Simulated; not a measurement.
## SrSnP: single-point calculation

The run: single-point calculation of SrSnP (P4/nmm, 6 atoms in the cell). Method and program: DFT r2SCAN, scalar-relativistic, plane waves, PAW, no spin polarisation.

The structure derives from a Materials Project entry. It belongs to a series of runs on one base structure; here: the database's cell and atoms.

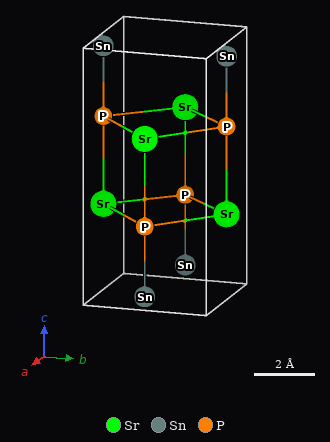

*The structure (ball-and-stick view of the cell of the calculation, seen slightly off an axis). An atom can appear more than once, as a periodic image.*

Near neighbours in the periodic cell (some may lie outside the picture): Sr has 5 P at 3.07 to 3.10 Å; Sn has 1 P at 2.46 Å; P has 1 Sn at 2.46 Å and 5 Sr at 3.07 to 3.10 Å.

## Input file
```yaml
crystal:
  lattice:
    - [4.38118796, 0.0, 0.0]
    - [0.0, 4.38118796, 0.0]
    - [0.0, 0.0, 8.9822438]
  atoms:
    - { symbol: Sr, position: [0.0, 0.5, 0.66746461] }
    - { symbol: Sr, position: [0.5, 0.0, 0.33253539] }
    - { symbol: Sn, position: [0.5, 0.0, 0.94736924] }
    - { symbol: Sn, position: [0.0, 0.5, 0.05263076] }
    - { symbol: P, position: [0.0, 0.5, 0.32605664] }
    - { symbol: P, position: [0.5, 0.0, 0.67394336] }
basis:
  ecutwfc: 500
kpoints:
  mp_grid: { grid: [8, 8, 4] }
hamiltonian:
  xc: r2scan
scf:
  occupations: { method: gaussian, width: 0.1 }
output:
  forces: true
  stress: true
  eigenvalues: true
  populations: true
```

Hardware: 2 threads of Arm Neoverse V2, 24 GiB of memory available, shared host.

Command:
```bash
dft run input.yaml --threads 2 --pin off --max-ram 5120MiB --backend cpu --events-out ev --progress --plain --runs-dir out
```

## The program's output
```
Engine: dft, aarch64-unknown-linux-gnu
Pseudopotentials: kind: paw
Pseudopotential: Sr, paw, valence charge 10, recommended cutoff 500 eV (meta_gga), Sr.paw
Pseudopotential: Sn, paw, valence charge 14, recommended cutoff 500 eV (meta_gga), Sn.paw
Pseudopotential: P, paw, valence charge 5, recommended cutoff 500 eV (meta_gga), P.paw
Functional definition: r2SCAN
  parameter k0 = 0.174
  parameter k1 = 0.065
  parameter a1 = 4.9479
  exchange = r2scan_x(k0 = k0, k1 = k1, a1 = a1)
  correlation = r2scan_c
Crystal: 6 atoms, lattice volume = 172.412 Å³
Basis set: ecut = 500 eV, 4345 PW (Γ), exchange–correlation on 128×128×288 points (64 copies of the dense FFT grid, shifted against one another)
Bands: 35, of which v1, the nominal top of the filled ones, is band 29 counted from 1 (28 counted from 0)
Symmetry: 16 space group operations
Space group: P4/nmm (ITA 129), of the structure as read, at distance tolerance 5.6e-5 Å
k-points: 45 of 256
Non-local potential: Sr, projectors of the file, l = 0: 3, l = 1: 2, l = 2: 2
Non-local potential: Sn, projectors of the file, l = 0: 2, l = 1: 2, l = 2: 2, l = 3: 2
Non-local potential: P, projectors of the file, l = 0: 2, l = 1: 2, l = 2: 2
PAW form: soft (Blöchl's): semilocal exchange-correlation on the pseudo side does not see the compensation charge
PAW frozen core: Sr, regenerated for the run's functional (the file was generated under x = pbe(κ = 0.804, μ = 0.2195149727645171), c = pbe(β = 0.06672455060314922))
PAW frozen core: Sn, regenerated for the run's functional (the file was generated under x = pbe(κ = 0.804, μ = 0.2195149727645171), c = pbe(β = 0.06672455060314922))
PAW frozen core: P, regenerated for the run's functional (the file was generated under x = pbe(κ = 0.804, μ = 0.2195149727645171), c = pbe(β = 0.06672455060314922))
PAW one-centre angular grid: Sr, 302 points (default); XC on 160 Gauss nodes
PAW one-centre angular grid: Sn, 590 points (default); XC on 249 of its mesh's 2787 points in the sphere
PAW one-centre angular grid: P, 302 points (default); XC on 160 Gauss nodes
Initial density: superposition of atomic densities (neutral atoms: chi_scale 0, normalization atom), corrected by the library's trained network
Initial wavefunctions: pseudopotential atomic-orbital guess
Functional: x = r2scan, c = r2scan; τ floored in thin density (d = 2e-4 eV/Å³)
SCF iter   1: F=—  HF=-20710.994731 eV  |F-HF|=—  |Δ(HF+E_count)|=         —  Δρ=4.03e-3  dr2=1.70e-2  dr2_τ=2.32e-2  ethr=1.77e-3  ⟨swp⟩=12.3  Hψ=9490  notcnv=0  defer=4
preconditioner: auto → Kerker (q_TF=auto, 2.275 Å⁻¹)  [metal: Δε(μ)=0.021 eV  Ē_g=7.144 eV  σ=0.100 eV  W_gap=0.12  n_scr=38 (ndim 8)  ℏωp=13.3 eV  f_vac=0.000  D(μ)=1.41/eV (n_scr^D=2)]
SCF iter   2: F=—  HF=-20711.101533 eV  |F-HF|=—  |Δ(HF+E_count)|=   1.07e-1  Δρ=2.34e-3  dr2=8.28e-3  dr2_τ=2.98e-4  ethr=2.94e-5  ⟨swp⟩=2.4  Hψ=3520  notcnv=0  defer=55
SCF iter   3: F=—  HF=-20711.102209 eV  |F-HF|=—  |Δ(HF+E_count)|=   6.76e-4  Δρ=6.83e-4  dr2=8.97e-4  dr2_τ=4.65e-5  ethr=1.43e-5  ⟨swp⟩=2.4  Hψ=2384  notcnv=0  defer=55
SCF iter   4: F=—  HF=-20711.102207 eV  |F-HF|=—  |Δ(HF+E_count)|=   1.12e-6  Δρ=2.03e-4  dr2=1.67e-4  dr2_τ=3.25e-6  ethr=1.55e-6  ⟨swp⟩=3.0  Hψ=2991  notcnv=0  defer=55
SCF iter   5: F=—  HF=-20711.102214 eV  |F-HF|=—  |Δ(HF+E_count)|=   6.21e-6  Δρ=4.82e-5  dr2=1.10e-5  dr2_τ=2.41e-7  ethr=2.88e-7  ⟨swp⟩=2.0  Hψ=1846  notcnv=0  defer=55
SCF iter   6: F=—  HF=-20711.102344 eV  |F-HF|=—  |Δ(HF+E_count)|=   1.30e-4  Δρ=1.44e-5  dr2=1.02e-6  dr2_τ=2.95e-8  ethr=1.90e-8  ⟨swp⟩=2.0  Hψ=2300  notcnv=0  defer=55
SCF iter   7: F=—  HF=-20711.102344 eV  |F-HF|=—  |Δ(HF+E_count)|=   5.69e-8  Δρ=6.13e-6  dr2=1.12e-7  dr2_τ=3.60e-9  ethr=1.76e-9  ⟨swp⟩=2.1  Hψ=2668  notcnv=0  defer=55
SCF iter   8: F=-20711.102344 eV  HF=-20711.102344 eV  |F-HF|=3.05e-9  |Δ(HF+E_count)|=   2.61e-8  Δρ=1.60e-6  dr2=5.78e-9  dr2_τ=2.60e-10  ethr=1.72e-10  ⟨swp⟩=14.9  Hψ=8772  notcnv=0
SCF 1 converged in 8 iterations: F = -20711.102344 eV  dr2 = 5.78e-9
  greatest PAW one-centre occupation: 0.991 electrons in one spin orbital (limit 2), on the Sn atom at site 3 (counted from 0), in its partial waves of l = 2
```

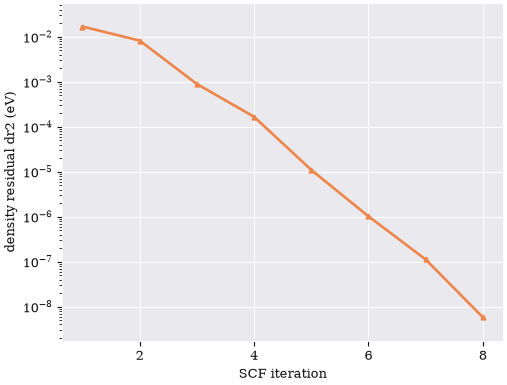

*Convergence of the self-consistent field: density residual dr2 against the SCF iteration.*

The residual falls at every step.

```
SCF converged after 8 iterations
Free energy (F): -20711.102344 eV
Harris-Foulkes:  -20711.102344 eV  (|F-HF|=3.05e-9)
Internal energy: -20711.095162 eV  (E = F + TS)
E sigma→0 (E₀):  -20711.098753 eV
Entropy (-TS):   -0.007182 eV (-1.197 meV/atom)
Fermi energy:    7.810564 eV
--- Per-component energies (eV) ---
  E_band       = -446.100058
  E_kinetic    = 1003.472145
  E_local      = -3938.662152  (includes V_loc(G=0)·N_el)
  E_nonlocal   = 403.977491
  E_hartree    = 1785.026247
  E_xc         = -1193.402367
  E_vxc        = -694.140737  (∫ρ·V_xc dr)
  E_paw        = -14902.634857  (= ΣΔE_a)
  E_vpaw       = -828.500375  (= ΣTr[D̂ρ^β])
  E_aug_tail   = -0.000001  (compensation charges beyond the density's cutoff)
  E_vtau       = 37.699722  (kinetic-family band-sum trace: ∫τ·v_τ [+ j·A + Jᵃ·Aᵃ] dr)
  E_ewald      = -3869.868551
  E_core_change = 0.996882  (= ΣΔE_core)
  E_smearing   = -0.007182  (= −TS)
  E_closure    = 0.000000  (closes the sum)
  Σ components = -20711.102344   (vs F -20711.102344, Δ=0.00e0)
--- Forces (eV/Å), atoms counted from 1 ---
  atom   1  Sr     0.00000000     0.00000000    -0.01367092
  atom   2  Sr    -0.00000000     0.00000000     0.01367092
  atom   3  Sn     0.00000000     0.00000000     0.03717884
  atom   4  Sn    -0.00000000     0.00000000    -0.03717884
  atom   5  P     -0.00000000     0.00000000     0.01008256
  atom   6  P      0.00000000     0.00000000    -0.01008256
  max |Σ_I F_I| component: 0.00e0 eV/Å
--- Stress (GPa, compression-positive) ---
       -0.077627       0.000000       0.000000
        0.000000      -0.077627      -0.000000
        0.000000      -0.000000       0.042280
  P = ⅓ Tr σ = -0.0377 GPa (-0.377 kbar)
--- Band table (eV; the first three rows and the last of 45) ---
  k-point 0: bands = ["-28.4538", "-28.4441", "-14.5490", "-14.4795", "-14.4270", "-14.3928", "-14.3477", "-14.3477", "-14.3465", "-14.3465", "-14.3442", "-14.2772", "-10.0557", "-9.9564", "-9.8208", "-9.8208", "-9.7778", "-9.7778", "-3.3686", "-2.5331", "-0.7090", "3.0756", "4.9419", "6.0188", "6.0188", "6.2663", "7.1323", "7.1323", "7.8135", "7.8135", "9.2363", "10.2644", "10.7453", "11.7147", "12.0084"]
  k-point 1: bands = ["-28.4538", "-28.4441", "-14.5490", "-14.4795", "-14.4271", "-14.3928", "-14.3477", "-14.3477", "-14.3465", "-14.3465", "-14.3442", "-14.2772", "-10.0526", "-9.9593", "-9.8204", "-9.8204", "-9.7782", "-9.7782", "-3.2989", "-2.6309", "-0.6801", "2.8597", "5.4205", "6.0185", "6.0185", "6.3891", "7.0058", "7.0058", "8.0588", "8.0588", "9.2881", "9.6391", "10.1255", "11.4376", "11.4376"]
  k-point 2: bands = ["-28.4538", "-28.4441", "-14.5490", "-14.4795", "-14.4271", "-14.3929", "-14.3477", "-14.3477", "-14.3465", "-14.3465", "-14.3442", "-14.2772", "-10.0494", "-9.9624", "-9.8199", "-9.8199", "-9.7786", "-9.7786", "-3.2027", "-2.7542", "-0.6516", "2.6904", "5.9622", "6.0182", "6.0182", "6.5197", "6.9178", "6.9178", "8.2895", "8.2895", "8.7786", "9.3552", "9.9830", "10.9622", "10.9622"]
  k-point 44: bands = ["-28.4409", "-28.4409", "-14.4645", "-14.4645", "-14.3957", "-14.3957", "-14.3638", "-14.3638", "-14.3503", "-14.3503", "-14.3500", "-14.3500", "-9.9826", "-9.9826", "-9.9208", "-9.9208", "-9.8588", "-9.8588", "-2.4432", "-2.4432", "1.4003", "1.4003", "3.9339", "3.9339", "5.7094", "5.7094", "5.8680", "5.8680", "7.1297", "7.1297", "9.0054", "9.0054", "10.4186", "10.4186", "12.9776"]
--- Löwdin populations: 6 sites ---
  site symbol       q [e]
     0     Sr      8.3975
     1     Sr      8.3975
     2     Sn     14.0945
     3     Sn     14.0945
     4      P      6.2298
     5      P      6.2298
  spilling = 0.009594 (of n_electrons = 58.000000)
```

## File populations.tsv
```
# site	symbol	l	j	q
# orbitals = lowdin
# n_electrons = 58.000000
# spilling = 0.009594
0	Sr	0_4S	-	1.975287
0	Sr	0_5S	-	0.436376
0	Sr	1_4P	-	5.985873
1	Sr	0_4S	-	1.975287
1	Sr	0_5S	-	0.436376
1	Sr	1_4P	-	5.985873
2	Sn	0_5S	-	1.553833
2	Sn	1_5P	-	2.548198
2	Sn	2_4D	-	9.992444
3	Sn	0_5S	-	1.553833
3	Sn	1_5P	-	2.548198
3	Sn	2_4D	-	9.992444
4	P	0_3S	-	1.671427
4	P	1_3P	-	4.558336
5	P	0_3S	-	1.671427
5	P	1_3P	-	4.558336
```

## Summary

| quantity | value |
| --- | --- |
| outcome | converged |
| space group (tolerance 0.01 Å) | P4/nmm (129) |
| electrons treated | 58 |
| free energy | −20711.1023 eV |
| Fermi energy | 7.811 eV |
| gap on the k-point mesh | none (metallic) |
| pressure | −0.04 GPa |
| largest force (length of the vector) | 0.037 eV/Å |
| wall time | 20 s (CPU time 40 s) |
| peak memory | 0.84 GiB |
